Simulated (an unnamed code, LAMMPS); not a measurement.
## Neighbourhoods of single atoms in water on Al(111) at 330 K (96 atoms)

The cell holds 96 atoms: 36 Al, 20 O and 40 H. Cell: a = 8.591 Å, b = 9.920 Å, c = 23.017 Å, α = 90.0°, β = 90.0°, γ = 90.0°. It derives from Al (Al(111), 3 layers of 3 x 4 atoms, a = 4.05 A). 20 H2O placed at random, at 0.997 g/cm³, on a fixed slab of Al(111), 3 layers of 3 x 4 atoms, a = 4.05 Å, under 10 Å of vacuum; overlaps pushed apart, then 10 ps at 400 K with 12-6 metals of Heinz, Vaia, Farmer and Naik (J. Phys. Chem. C 112, 17281 (2008)); SPC/E water (Berendsen, Grigera and Straatsma, J. Phys. Chem. 91, 6269 (1987)). Snapshot after 20 ps at 330 K and fixed volume. Regions: solid, 36 atoms (36 Al); liquid, 60 atoms (20 O and 40 H). Vacuum lies along c.

Method: Kohn-Sham DFT, PBE+D4, PAW (set soft_2), plane waves (unnamed code; cutoff 420 eV, k-mesh 2×2×1, gaussian smearing of 0.05 eV), at the geometry as built.

The whole cell was solved; only parts of it are printed.

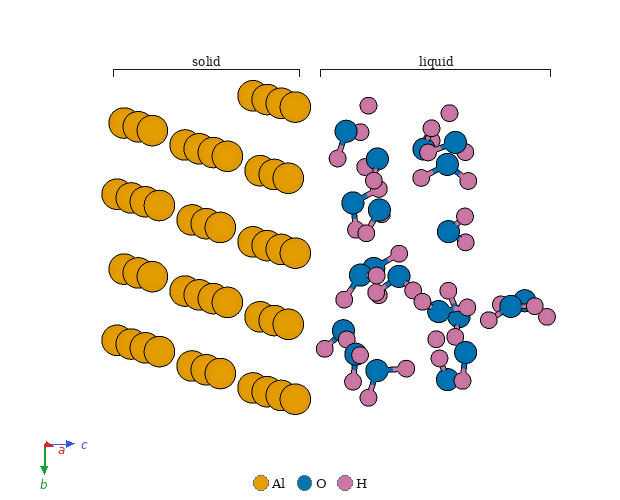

The whole cell (aluminium orange, oxygen blue, hydrogen pink). Bonds to atoms that aren't drawn are left out. Some periodic images of atoms are drawn too.

The surroundings of H96, which bears the longest force, nearest first, numbered as they follow in the input and with coordinates relative to it.

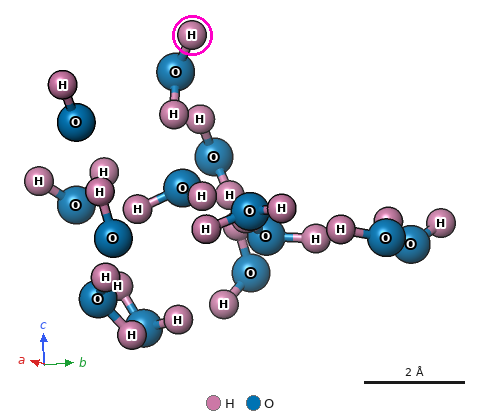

The atoms of the table, within 6.5 Å (arrows a, b, c point along x, y, z); some may hide others; the central atom is ringed.

```csv
atom,x,y,z,distance (Å),bonds,Löwdin charge (e),Fx,Fy,Fz (eV/Å)
H96,0.00,0.00,0.00,0.00,1,0.42,-0.63,-0.71,-1.25
O94,-0.51,-0.53,-0.68,1.00,2,-0.73,0.29,0.27,0.55
H95,-0.07,-0.43,-1.57,1.63,1,0.38,0.21,0.45,0.75
H74,-2.36,-0.65,-1.48,2.86,1,0.40,-0.50,0.51,-0.72
O85,0.58,-0.06,-3.13,3.18,2,-0.65,0.41,-0.30,-0.24
H87,1.29,0.60,-3.38,3.66,1,0.40,-0.44,-0.54,0.28
H86,0.79,-0.95,-3.53,3.74,1,0.40,0.05,1.12,-0.21
O73,-3.08,-0.62,-2.18,3.82,2,-0.74,0.17,-0.82,0.33
H78,-0.90,0.77,-3.66,3.84,1,0.38,-0.50,-0.01,-0.23
H92,-1.68,-2.47,-2.51,3.91,1,0.40,0.74,-0.47,-0.61
H75,-2.72,-0.17,-3.00,4.05,1,0.37,0.85,0.42,0.95
H93,-0.37,-3.41,-2.76,4.40,1,0.42,-1.13,0.75,-0.47
O91,-1.08,-2.87,-3.21,4.44,2,-0.69,0.23,-0.18,0.95
O76,-1.85,0.88,-3.94,4.44,2,-0.69,0.21,0.80,-0.43
H77,-2.07,1.85,-4.01,4.88,1,0.38,0.22,-0.43,0.37
O43,2.45,1.99,-3.84,4.97,2,-0.73,0.27,-0.25,-0.12
H45,3.00,1.25,-4.21,5.31,1,0.39,-0.07,0.90,0.03
H68,-1.41,-2.12,-4.85,5.47,1,0.39,0.15,0.65,-0.39
H62,1.06,3.44,-4.15,5.49,1,0.39,-0.86,0.45,-0.05
H71,-4.25,-0.54,-3.48,5.52,1,0.40,-0.28,-0.24,-0.73
H63,-0.48,3.93,-3.89,5.55,1,0.40,0.74,0.04,-0.47
H71,4.34,-0.54,-3.48,5.58,1,0.40,-0.28,-0.24,-0.73
H44,2.98,2.84,-3.86,5.64,1,0.39,-0.13,-0.66,-0.07
H57,2.56,-1.05,-5.04,5.75,1,0.38,-0.41,-0.07,-0.49
H69,-1.01,-0.73,-5.61,5.75,1,0.40,-0.44,-0.88,-0.15
O55,1.73,-1.49,-5.39,5.85,2,-0.71,-0.59,0.37,-0.39
O70,3.98,-0.39,-4.40,5.95,2,-0.66,0.51,-0.20,-0.13
O73,5.51,-0.62,-2.18,5.96,2,-0.74,0.17,-0.82,0.33
O61,0.40,4.18,-4.30,6.01,2,-0.71,-0.21,-0.49,0.26
O67,-1.47,-1.62,-5.71,6.11,2,-0.67,0.01,-0.02,0.33
O46,-2.57,3.70,-4.17,6.14,2,-0.72,0.50,-0.23,0.46
H56,1.32,-0.93,-6.10,6.31,1,0.38,0.83,-0.70,1.08
O70,-4.61,-0.39,-4.40,6.38,2,-0.66,0.51,-0.20,-0.13
H74,6.23,-0.65,-1.48,6.43,1,0.40,-0.50,0.51,-0.72
H47,-3.36,4.07,-3.70,6.44,1,0.39,0.65,-0.21,-1.13
H72,-3.96,-0.76,-5.07,6.48,1,0.40,-0.62,0.35,0.88
```

The column of bonds counts only the pairs H-O within 1.21 Å; other neighbours, such as metal atoms beside each other in a compound, aren't counted, and periodic images can show an atom twice.

Local excerpt of 34 atoms (numbers count through the whole input) about H59, picked at random; x, y, z are measured from there.

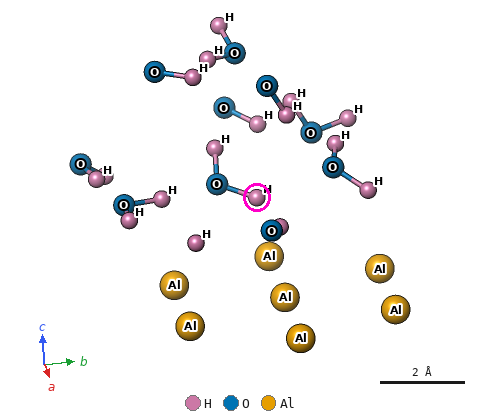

The atoms of the table, within 4.5 Å (arrows a, b, c point along x, y, z); some may hide others; the central atom is ringed.

```csv
atom,x,y,z,distance (Å),bonds,Löwdin charge (e),Fx,Fy,Fz (eV/Å)
H59,0.00,0.00,0.00,0.00,1,0.38,-0.48,-0.67,0.52
O58,-0.24,-0.91,0.33,1.00,2,-0.63,-0.60,0.26,0.61
H60,-1.02,-0.84,0.96,1.63,1,0.40,0.95,0.28,-0.63
H53,0.56,1.88,1.43,2.42,1,0.39,1.05,0.56,-0.72
Al29,0.76,0.49,-2.31,2.48,0,-0.03,0.13,0.15,-0.35
H65,0.68,-2.37,0.42,2.50,1,0.37,0.60,-0.43,0.08
O52,1.51,1.69,1.18,2.56,2,-0.70,-0.92,-0.58,0.13
O40,-1.87,1.60,0.84,2.60,2,-0.70,-0.16,-0.33,0.49
H41,-1.75,1.13,1.72,2.70,1,0.38,-0.20,0.76,-0.57
H39,1.53,0.61,2.62,3.09,1,0.40,0.46,0.25,0.52
Al26,-0.67,-1.99,-2.31,3.12,0,0.06,-0.01,0.04,-0.13
Al28,-2.10,0.49,-2.31,3.16,0,0.04,-0.01,0.04,-0.08
H54,1.88,2.46,0.67,3.17,1,0.39,-0.42,-0.11,0.67
H84,3.19,0.15,0.41,3.22,1,0.40,0.95,0.15,0.27
O64,1.00,-3.32,0.46,3.49,2,-0.70,-0.60,-0.08,-0.14
O61,-1.37,-0.23,3.21,3.50,2,-0.71,-0.21,-0.49,0.26
H42,-2.20,2.53,1.01,3.50,1,0.39,0.18,-0.64,0.32
H62,-0.71,-0.97,3.35,3.56,1,0.39,-0.86,0.45,-0.05
Al27,2.20,-1.99,-2.31,3.76,0,0.02,-0.01,0.05,-0.26
Al32,-0.67,2.97,-2.31,3.82,0,0.05,0.04,0.03,-0.03
H89,-0.89,-3.73,0.47,3.87,1,0.38,-0.77,0.17,-0.27
H83,-3.81,0.54,0.44,3.88,1,0.40,-0.55,-0.38,-0.01
O37,1.74,0.15,3.48,3.90,2,-0.66,-0.61,0.53,1.11
H66,2.00,-3.33,0.43,3.91,1,0.37,-0.48,0.59,0.30
H90,-2.40,-3.35,-0.04,4.12,1,0.38,0.68,-0.40,0.51
H44,1.20,-1.57,3.65,4.15,1,0.39,-0.13,-0.66,-0.07
O82,4.11,-0.16,0.67,4.16,2,-0.63,-0.24,0.64,-0.10
H63,-2.25,-0.48,3.62,4.29,1,0.40,0.74,0.04,-0.47
Al30,3.63,0.49,-2.31,4.33,0,-0.01,0.01,0.07,-0.24
H51,3.84,-1.96,0.41,4.33,1,0.38,-0.06,-0.62,0.69
Al33,2.20,2.97,-2.31,4.36,0,0.07,0.03,-0.05,-0.18
O88,-1.86,-3.99,0.52,4.43,2,-0.66,0.25,0.41,-0.09
O43,0.67,-2.41,3.67,4.44,2,-0.73,0.27,-0.25,-0.12
O82,-4.49,-0.16,0.67,4.54,2,-0.63,-0.24,0.64,-0.10
```

The column of bonds counts only the pairs H-O within 1.21 Å; other neighbours, such as metal atoms beside each other in a compound, aren't counted, and periodic images can show an atom twice.

Length of the force by element:

```csv
element,coordination,atoms,mean length of the force (eV/Å),spread,least,most
Al,all,36,0.0937,0.114,0.0137,0.545
H,all,40,0.963,0.273,0.487,1.57
O,all,20,0.729,0.242,0.329,1.37
```

Löwdin charges by element (they lack the spilled electrons, 0.035 e an atom on average):

```csv
element,coordination,atoms,mean charge (e),spread,least,most
Al,all,36,0.0403,0.0243,-0.0297,0.0664
H,all,40,0.391,0.0121,0.365,0.416
O,all,20,-0.684,0.0337,-0.740,-0.629
```

The force components of 0.43 eV/Å r.m.s. hold both thermal displacement and the mismatch between the potential that made the cell and DFT, above all in bond lengths inside molecules. The network of contacts between molecules at the start is that of the classical potential that made the cell, and needn't be the one that DFT or experiment would give. The Löwdin charges lack the electrons that the projection spills, 0.035 e an atom on average.

Run time: 25 s on 8 threads of Intel Xeon Platinum 8488C (Sapphire Rapids), shared host (unnamed code, SCF and DOS, PBE+D4, Al9H10O5, 96 atoms, k-mesh 2×2×1, cutoff 420 eV).

[Logs are printed without paths, hosts, clocks, repeated set-up lines and the standing remarks that a program may print on its own settings, such as how far it seeks lower states.]

[Hosts, paths, dates, database ids (printed as entryN), source tags and the programs' standing remarks are cut or masked in the printed files.]
